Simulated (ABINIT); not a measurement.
# B2O3 (Cmc2_1): G0W0 on several meshes in ABINIT

Aim: the GW shift of B2O3 (Cmc2_1) against the k mesh.

Method: PBEsol and many-body steps on it, plane waves, in ABINIT 10.8.3.

## 1. The starting structure

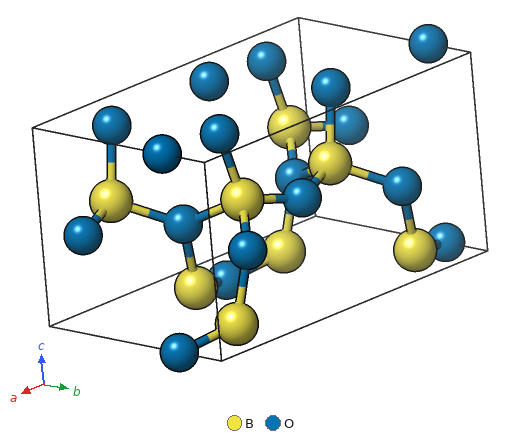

The cell as given, slightly off an axis (boron yellow, oxygen blue). This picture shows the conventional cell, with its axes. Bonds to atoms that aren't drawn are left out. Some periodic images of atoms are drawn too.

As a file:

```cif
data_structure
_symmetry_space_group_name_H-M 'P 1'
_symmetry_Int_Tables_number 1
_cell_length_a 4.5398
_cell_length_b 4.5398
_cell_length_c 4.1334
_cell_angle_alpha 90.000
_cell_angle_beta 90.000
_cell_angle_gamma 61.149
_cell_volume 74.62
loop_
_atom_site_label
_atom_site_type_symbol
_atom_site_fract_x
_atom_site_fract_y
_atom_site_fract_z
_atom_site_occupancy
B1 B 0.32445 0.00556 0.43221 1
B2 B 0.67555 0.99444 0.93221 1
B3 B 0.00556 0.32445 0.93221 1
B4 B 0.99444 0.67555 0.43221 1
O5 O 0.24512 0.75488 0.49981 1
O6 O 0.75488 0.24512 0.99981 1
O7 O 0.66052 0.92112 0.58159 1
O8 O 0.33948 0.07888 0.08159 1
O9 O 0.92112 0.66052 0.08159 1
O10 O 0.07888 0.33948 0.58159 1
```

The cell and positions are those that the Materials Project relaxed with its own functionals (PBE, PBE+U or r2SCAN), kept fixed.

## 2. Empty states on the mesh, 3×3×2 mesh, 402 bands

This step: ABINIT 10.8.3; DFT, PBEsol, plane waves, norm-conserving pseudopotentials.

The sums over transitions need many empty states on a uniform mesh; this step solves for them.

Contents of run.abi:

```
acell 3*1.0 Angstrom
rprim 
  3.908652957500 -2.309224812200 0.000000000000
  3.908652957500 2.309224812200 0.000000000000
  0.000000000000 0.000000000000 4.133428500000
ntypat 2
znucl 5 8
natom 10
typat 1 1 1 1 2 2 2 2 2 2
xred 
  0.324448730000 0.005559930000 0.432205470000
  0.675551270000 0.994440070000 0.932205470000
  0.005559930000 0.324448730000 0.932205470000
  0.994440070000 0.675551270000 0.432205470000
  0.245118930000 0.754881070000 0.499814370000
  0.754881070000 0.245118930000 0.999814370000
  0.660523020000 0.921122190000 0.581586350000
  0.339476980000 0.078877810000 0.081586350000
  0.921122190000 0.660523020000 0.081586350000
  0.078877810000 0.339476980000 0.581586350000
pp_dirpath "pseudos"
pseudos "B.upf, O.upf"
ecut 36
ngkpt 3 3 2
nshiftk 1
shiftk 0 0 0
kptopt 1
chksymbreak 0
iscf -2
irdden 1
istwfk *1
nband 402
nbdbuf 36
tolwfr 1e-09
nstep 60
prtvol 0
indata_prefix "in"
outdata_prefix "out"
tmpdata_prefix "tmp"
```

On the command line:

```bash
$ OMP_NUM_THREADS=1 mpirun -n 4 abinit run.abi > log
```

Numbers of over 12 decimals in the logs are rounded to 6 here.

The log of the run:

```text
.Version 10.8.3 of ABINIT. v10.8.2 released Aug 2026.

 Symmetries : space group Cm c 2_1 (# 36); Bravais oC (1-face-center ortho.)
[... echo of the input left out ...]
== DATASET  1 ==================================================================
-   mpi_nproc: 4, omp_nthreads: 1 (-1 if OMP is not activated)

--- !DatasetInfo
iteration_state: {dtset: 1, }
dimensions: {natom: 10, nkpt: 8, mband: 402, nsppol: 1, nspinor: 1, nspden: 1, mpw: 5220, }
cutoff_energies: {ecut:  36.0, pawecutdg:  -1.0, }
[...]
5.79216    5.80894    5.81562    5.83278    5.84222    5.84795    5.84982    5.86710
   5.89509    5.90964    5.92326    5.93379    5.95590    5.98018    5.99420    6.00505
   6.02057    6.04142
 prteigrs : prtvol=0 or 1, do not print more k-points.

== END DATASET(S) ==============================================================
================================================================================

 -outvars: echo values of variables after computation  --------
            nband         402
             nkpt           8
          spgroup          36
 [... the other variables as echoed above ...]

 Calculation completed.
```

Wall time 4 min (4 MPI ranks of Arm Neoverse V2, shared host); peak memory 0.63 GiB; 16 min of CPU time.

This step gave:

```
gap                                                           : 8.555 eV
k of the valence top                                          : 0, 0, 0.5
k of the conduction bottom                                    : 0, 0, 0
least direct gap                                              : 8.796 eV
k points computed                                             : 8
lowest point of the top converged band, above the valence top : 149.5421 eV
```

On this mesh the gap is 8.555 eV.

The density comes from a self-consistent run that is not shown.

## 3. Screening, 3×3×2 mesh, 91 bands, screening to 68.6 eV

The RPA dielectric matrix is built and inverted for each q.

This step: RPA screening on PBEsol, plane waves, norm-conserving pseudopotentials.

Changes to run.abi since step 2:

```diff
@@ -28,10 +28,11 @@
 chksymbreak 0
-iscf -2
-irdden 1
 istwfk *1
-nband 402
-nbdbuf 36
-tolwfr 1e-09
-nstep 60
-prtvol 0
+occopt 1
+irdwfk 1
+optdriver 3
+nband 91
+ecuteps 2.52
+inclvkb 2
+awtr 1
+symchi 1
 indata_prefix "in"
```

The log of the run:

```text
.Version 10.8.3 of ABINIT. v10.8.2 released Aug 2026.

 Symmetries : space group Cm c 2_1 (# 36); Bravais oC (1-face-center ortho.)
[... echo of the input left out ...]
== DATASET  1 ==================================================================
-   mpi_nproc: 4, omp_nthreads: 1 (-1 if OMP is not activated)

--- !DatasetInfo
iteration_state: {dtset: 1, }
dimensions: {natom: 10, nkpt: 8, mband: 91, nsppol: 1, nspinor: 1, nspden: 1, mpw: 5220, }
cutoff_energies: {ecut:  36.0, pawecutdg:  -1.0, }
electrons: {nelect:   4.80000000E+01, charge:   0.00000000E+00, occopt:   1.00000000E+00, tsmear:   1.00000000E-02, }

 SCREENING: Calculation of the susceptibility and dielectric matrices

 Based on a program developped by R.W. Godby, V. Olevano, G. Onida, and L. Reining.
 Incorporated in ABINIT by V. Olevano, G.-M. Rignanese, and M. Torrent.
.Using double precision arithmetic ; gwpc =  8

[... cell and pseudopotentials left out ...]
--------------------------------------------------------------------------------

 ==== K-mesh for the wavefunctions ====
 Number of points in the irreducible wedge :     8
[... list of points left out ...]
 Together with  4 symmetry operations and time-reversal symmetry
 yields    18 points in the full Brillouin Zone.

 ==== Q-mesh for the screening function ====
 Number of points in the irreducible wedge :     8
[... list of points left out ...]
 Together with  4 symmetry operations and time-reversal symmetry
 yields    18 points in the full Brillouin Zone.

 setmesh: FFT mesh size selected  =    32x   32x   30
          total number of points  =        30720

 vcoul_init : cutoff-mode = AUXILIARY_FUNCTION
 q-points for optical limit:   1
     1)      0.000010    0.000020    0.000030

- screening: taking advantage of time-reversal symmetry
- Maximum band index for partially occupied states nbvw = 24
- Remaining bands to be divided among processors   nbcw = 67
- Number of bands treated by each node ~16

 Number of electrons calculated from density =   48.0000; Expected =   48.0000
 average of density, n =  0.095326
 r_s =    1.3580
 omega_plasma =   29.7825 [eV]

 calculating chi0 at frequencies [eV] :
  1    0.000000E+00    0.000000E+00
  2    0.000000E+00    2.978249E+01

--------------------------------------------------------------------------------
  q-point number  1        q = ( 0.000000, 0.000000, 0.000000) [r.l.u.]
--------------------------------------------------------------------------------
[... chi0 elements left out ...]
 For q-point:  0.000010 0.000020 0.000030
  dielectric constant =   2.9334
  dielectric constant without local fields =   3.0716

  Average fulfillment of the sum rule on Im[epsilon] for q-point    1 :     50.35  [%]
[... wings left out ...]
  q-point number  2        q = ( 0.333333, 0.000000, 0.000000) [r.l.u.]
--------------------------------------------------------------------------------
[... chi0 elements left out ...]
  Average fulfillment of the sum rule on Im[epsilon] for q-point    2 :     61.00  [%]

 [... 6 further q-points ...]
```

Elapsed: 33 s, on 4 MPI ranks; peak memory 1.1 GiB; 2.2 min of CPU time.

Numbers from this step:

```
ε∞ with local fields, on this mesh, along the program's q direction : 2.933
the same without local fields                                       : 3.072
plasma frequency                                                    : 29.78 eV
plane waves in the screening matrix                                 : 91
```

Local fields lower ε∞ by 4 %. On a Γ-centred mesh this coarse the value itself is usually too large, while a short band sum pulls it down.

## 4. 3×3×2

The self-energy is evaluated for the states that the input lists, and the levels follow from it, in one-shot runs by the linearised quasiparticle equation.

This step: G0W0 on PBEsol, plane waves, norm-conserving pseudopotentials.

Changes to run.abi since step 3:

```diff
@@ -31,8 +31,17 @@
 irdwfk 1
-optdriver 3
+optdriver 4
 nband 91
+gwcalctyp 0
+ecutsigx 36
+symsigma 1
+nkptgw 2
+kptgw 
+  0.0000000000 0.0000000000 0.5000000000
+  0.0000000000 0.0000000000 0.0000000000
+bdgw 
+  23 26
+  23 26
 ecuteps 2.52
-inclvkb 2
-awtr 1
-symchi 1
+irdscr 1
+ppmodel 1
 indata_prefix "in"
```

The log of the run:

```text
.Version 10.8.3 of ABINIT. v10.8.2 released Aug 2026.

 Symmetries : space group Cm c 2_1 (# 36); Bravais oC (1-face-center ortho.)
[... echo of the input left out ...]
== DATASET  1 ==================================================================
-   mpi_nproc: 4, omp_nthreads: 1 (-1 if OMP is not activated)

--- !DatasetInfo
iteration_state: {dtset: 1, }
dimensions: {natom: 10, nkpt: 8, mband: 91, nsppol: 1, nspinor: 1, nspden: 1, mpw: 5220, }
cutoff_energies: {ecut:  36.0, pawecutdg:  -1.0, }
electrons: {nelect:   4.80000000E+01, charge:   0.00000000E+00, occopt:   1.00000000E+00, tsmear:   1.00000000E-02, }

 SIGMA: Calculation of the GW corrections

 Based on a program developped by R.W. Godby, V. Olevano, G. Onida, and L. Reining.
 Incorporated in ABINIT by V. Olevano, G.-M. Rignanese, and M. Torrent.
.Using double precision arithmetic ; gwpc =  8

[... cell and pseudopotentials left out ...]
--------------------------------------------------------------------------------

 ==== K-mesh for the wavefunctions ====
 Number of points in the irreducible wedge :     8
[... list of points left out ...]
 Together with  4 symmetry operations and time-reversal symmetry
 yields    18 points in the full Brillouin Zone.

 ==== Q-mesh for screening function ====
 Number of points in the irreducible wedge :     8
[... list of points left out ...]
 Together with  4 symmetry operations and time-reversal symmetry
 yields    18 points in the full Brillouin Zone.

 vcoul_init : cutoff-mode = AUXILIARY_FUNCTION
 q-points for optical limit:   1
     1)      0.000010    0.000020    0.000030
 setmesh: FFT mesh size selected  =    54x   54x   48
          total number of points  =       139968

 Number of electrons calculated from density =   48.0000; Expected =   48.0000
 average of density, n =  0.095326
 r_s =    1.3580
 omega_plasma =   29.7825 [eV]

 === KS Band Gaps ===
  >>>> For spin  1
   Minimum direct gap =   8.7955 [eV], located at k-point      :   0.0000  0.0000  0.0000
   Fundamental gap    =   8.5549 [eV], Top of valence bands at :   0.0000  0.0000  0.5000
                                       Bottom of conduction at :   0.0000  0.0000  0.0000
 SIGMA fundamental parameters:
 PLASMON POLE MODEL  1
 number of plane-waves for SigmaX                 5217
 number of plane-waves for SigmaC and W             91
 number of plane-waves for wavefunctions          5217
 number of bands                                    91
 number of independent spin polarizations            1
 number of spinorial components                      1
 number of k-points in IBZ                           8
 number of q-points in IBZ                           8
 number of symmetry operations                       4
 number of k-points in BZ                           18
 number of q-points in BZ                           18
 number of frequencies for dSigma/dE                 9
 frequency step for dSigma/dE [eV]                0.25
 number of omega for Sigma on real axis              0
 max omega for Sigma on real axis  [eV]           0.00
 zcut for avoiding poles [eV]                     0.10

 EPSILON^-1 parameters (SCR file):
 dimension of the eps^-1 matrix on file             91
 dimension of the eps^-1 matrix used                91
 number of plane-waves for wavefunctions          5217
 number of bands                                    91
 number of q-points in IBZ                           8
 number of frequencies                               2
 number of real frequencies                          1
 number of imag frequencies                          1

 matrix elements of self-energy operator (all in [eV])

 Perturbative Calculation

--- !SelfEnergy_ee
iteration_state: {dtset: 1, }
kpoint     : [   0.000,    0.000,    0.500, ]
spin       : 1
KS_gap     :    8.934
QP_gap     :   12.228
Delta_QP_KS:    3.294
data: !SigmaeeData |
     Band     E0 <VxcDFT>   SigX SigC(E0)      Z dSigC/dE  Sig(E)    E-E0       E
       23   3.071 -20.366 -26.306   4.605   0.835  -0.197 -21.481  -1.115   1.955
       24   3.071 -20.365 -26.306   4.605   0.835  -0.197 -21.481  -1.115   1.955
       25  12.004 -13.974  -7.476  -3.977   0.865  -0.157 -11.795   2.179  14.183
       26  12.004 -13.974  -7.476  -3.977   0.865  -0.157 -11.795   2.179  14.183

--- !SelfEnergy_ee
iteration_state: {dtset: 1, }
kpoint     : [   0.000,    0.000,    0.000, ]
spin       : 1
KS_gap     :    8.796
QP_gap     :   11.310
Delta_QP_KS:    2.514
data: !SigmaeeData |
     Band     E0 <VxcDFT>   SigX SigC(E0)      Z dSigC/dE  Sig(E)    E-E0       E
       23   2.811 -19.789 -25.793   4.570   0.836  -0.196 -20.988  -1.199   1.612
       24   2.830 -20.117 -25.799   4.396   0.836  -0.195 -21.193  -1.076   1.754
       25  11.626 -12.858  -7.486  -3.725   0.873  -0.146 -11.420   1.438  13.064
       26  12.200 -13.065  -6.778  -3.709   0.868  -0.152 -10.827   2.238  14.438

== END DATASET(S) ==============================================================
================================================================================

 -outvars: echo values of variables after computation  --------
           etotal      0.0000000000E+00
            nband          91
             nkpt           8
          spgroup          36
 [... the other variables as echoed above ...]

 Calculation completed.
```

The job ended after 3.8 s (4 MPI ranks; peak memory 0.64 GiB; 15 s of CPU time).

This step gave:

```yaml
g0w0_gap_on_the_points_computed: 11.11 eV
starting_gap_on_the_mesh: 8.555 eV
k_of_the_valence_top: 0, 0, 0.5
k_of_the_conduction_bottom: 0, 0, 0
z_at_the_valence_top: 0.835
z_at_the_conduction_bottom: 0.873
least_direct_g0w0_gap_on_the_computed_points: 11.31 eV
```

The gap on the mesh goes from 8.55 eV to 11.11 eV, a correction of +2.55 eV.

## 5. Empty states on the mesh, 3×3×4 mesh, 99 bands

This step: DFT, PBEsol, plane waves, norm-conserving pseudopotentials.

Changes to run.abi since step 4:

```diff
@@ -23,3 +23,3 @@
 ecut 36
-ngkpt 3 3 2
+ngkpt 3 3 4
 nshiftk 1
@@ -28,20 +28,10 @@
 chksymbreak 0
+iscf -2
+irdden 1
 istwfk *1
-occopt 1
-irdwfk 1
-optdriver 4
-nband 91
-gwcalctyp 0
-ecutsigx 36
-symsigma 1
-nkptgw 2
-kptgw 
-  0.0000000000 0.0000000000 0.5000000000
-  0.0000000000 0.0000000000 0.0000000000
-bdgw 
-  23 26
-  23 26
-ecuteps 2.52
-irdscr 1
-ppmodel 1
+nband 99
+nbdbuf 8
+tolwfr 1e-09
+nstep 60
+prtvol 0
 indata_prefix "in"
```

The log of the run:

```text
.Version 10.8.3 of ABINIT. v10.8.2 released Aug 2026.

 Symmetries : space group Cm c 2_1 (# 36); Bravais oC (1-face-center ortho.)
[... echo of the input left out ...]
== DATASET  1 ==================================================================
-   mpi_nproc: 4, omp_nthreads: 1 (-1 if OMP is not activated)

--- !DatasetInfo
iteration_state: {dtset: 1, }
dimensions: {natom: 10, nkpt: 12, mband: 99, nsppol: 1, nspinor: 1, nspden: 1, mpw: 5220, }
cutoff_energies: {ecut:  36.0, pawecutdg:  -1.0, }
[...]
1.65362    1.71059    1.71371    1.73516    1.77580    1.78699    1.81678    1.83036
   1.84200    1.87216    1.88526    1.88598    1.89813    1.99492    2.00759    2.01318
   2.06742    2.07823    2.12138
 prteigrs : prtvol=0 or 1, do not print more k-points.

== END DATASET(S) ==============================================================
================================================================================

 -outvars: echo values of variables after computation  --------
            nband          99
             nkpt          12
          spgroup          36
 [... the other variables as echoed above ...]

 Calculation completed.
```

It took 43 s on 4 MPI ranks; peak memory 0.39 GiB; 2.8 min of CPU time.

Numbers from this step:

```yaml
gap: 8.555 eV
k_of_the_valence_top: 0, 0, 0.5
k_of_the_conduction_bottom: 0, 0, 0
least_direct_gap: 8.796 eV
k_points_computed: 12
lowest_point_of_the_top_converged_band_above_the_valence_top: 47.81 eV
```

On this mesh the gap is 8.555 eV.

## 6. Screening, 3×3×4 mesh, 91 bands, screening to 68.6 eV

This step: RPA screening on PBEsol, plane waves, norm-conserving pseudopotentials.

Changes to run.abi since step 5:

```diff
@@ -28,10 +28,11 @@
 chksymbreak 0
-iscf -2
-irdden 1
 istwfk *1
-nband 99
-nbdbuf 8
-tolwfr 1e-09
-nstep 60
-prtvol 0
+occopt 1
+irdwfk 1
+optdriver 3
+nband 91
+ecuteps 2.52
+inclvkb 2
+awtr 1
+symchi 1
 indata_prefix "in"
```

The log of the run:

```text
.Version 10.8.3 of ABINIT. v10.8.2 released Aug 2026.

 Symmetries : space group Cm c 2_1 (# 36); Bravais oC (1-face-center ortho.)
[... echo of the input left out ...]
== DATASET  1 ==================================================================
-   mpi_nproc: 4, omp_nthreads: 1 (-1 if OMP is not activated)

--- !DatasetInfo
iteration_state: {dtset: 1, }
dimensions: {natom: 10, nkpt: 12, mband: 91, nsppol: 1, nspinor: 1, nspden: 1, mpw: 5220, }
cutoff_energies: {ecut:  36.0, pawecutdg:  -1.0, }
electrons: {nelect:   4.80000000E+01, charge:   0.00000000E+00, occopt:   1.00000000E+00, tsmear:   1.00000000E-02, }

 SCREENING: Calculation of the susceptibility and dielectric matrices

 Based on a program developped by R.W. Godby, V. Olevano, G. Onida, and L. Reining.
 Incorporated in ABINIT by V. Olevano, G.-M. Rignanese, and M. Torrent.
.Using double precision arithmetic ; gwpc =  8

[... cell and pseudopotentials left out ...]
--------------------------------------------------------------------------------

 ==== K-mesh for the wavefunctions ====
 Number of points in the irreducible wedge :    12
[... list of points left out ...]
 Together with  4 symmetry operations and time-reversal symmetry
 yields    36 points in the full Brillouin Zone.

 ==== Q-mesh for the screening function ====
 Number of points in the irreducible wedge :    12
[... list of points left out ...]
 Together with  4 symmetry operations and time-reversal symmetry
 yields    36 points in the full Brillouin Zone.

 setmesh: FFT mesh size selected  =    32x   32x   30
          total number of points  =        30720

 vcoul_init : cutoff-mode = AUXILIARY_FUNCTION
 q-points for optical limit:   1
     1)      0.000010    0.000020    0.000030

- screening: taking advantage of time-reversal symmetry
- Maximum band index for partially occupied states nbvw = 24
- Remaining bands to be divided among processors   nbcw = 67
- Number of bands treated by each node ~16

 Number of electrons calculated from density =   48.0000; Expected =   48.0000
 average of density, n =  0.095326
 r_s =    1.3580
 omega_plasma =   29.7825 [eV]

 calculating chi0 at frequencies [eV] :
  1    0.000000E+00    0.000000E+00
  2    0.000000E+00    2.978249E+01

--------------------------------------------------------------------------------
  q-point number  1        q = ( 0.000000, 0.000000, 0.000000) [r.l.u.]
--------------------------------------------------------------------------------
[... chi0 elements left out ...]
 For q-point:  0.000010 0.000020 0.000030
  dielectric constant =   2.9350
  dielectric constant without local fields =   3.0738

  Average fulfillment of the sum rule on Im[epsilon] for q-point    1 :     50.37  [%]
[... wings left out ...]
  q-point number  2        q = ( 0.333333, 0.000000, 0.000000) [r.l.u.]
--------------------------------------------------------------------------------
[... chi0 elements left out ...]
  Average fulfillment of the sum rule on Im[epsilon] for q-point    2 :     61.02  [%]

 [... 10 further q-points ...]
```

The job ended after 66 s (4 MPI ranks; peak memory 1.5 GiB).

Numbers from this step:

```
ε∞ with local fields, on this mesh, along the program's q direction : 2.935
the same without local fields                                       : 3.074
plasma frequency                                                    : 29.78 eV
plane waves in the screening matrix                                 : 91
```

[end of part 1 of 2]

[Paths, hosts, dates, memory and timing lines, banners, echoed tables and standing remarks are left out of the program output.]

[Logs are printed without paths, hosts, clocks, repeated set-up lines and the standing remarks that a program may print on its own settings, such as how far it seeks lower states.]

[Runs of the session that timed out or met a known fault of the program may be left out.]

[Hosts, paths, dates, database ids (printed as entryN), source tags and the programs' standing remarks are cut or masked in the printed files.]

[G0W0 gaps are taken among the corrected bands and points alone; a level outside them can change the order at an edge.]

[Where the unnamed code stands beside ABINIT at settings called matched, ABINIT's density can come from a denser mesh and the files from another edition; pairs whose starting gaps differed by over 0.03 eV were left out, so agreement reads better than it is.]
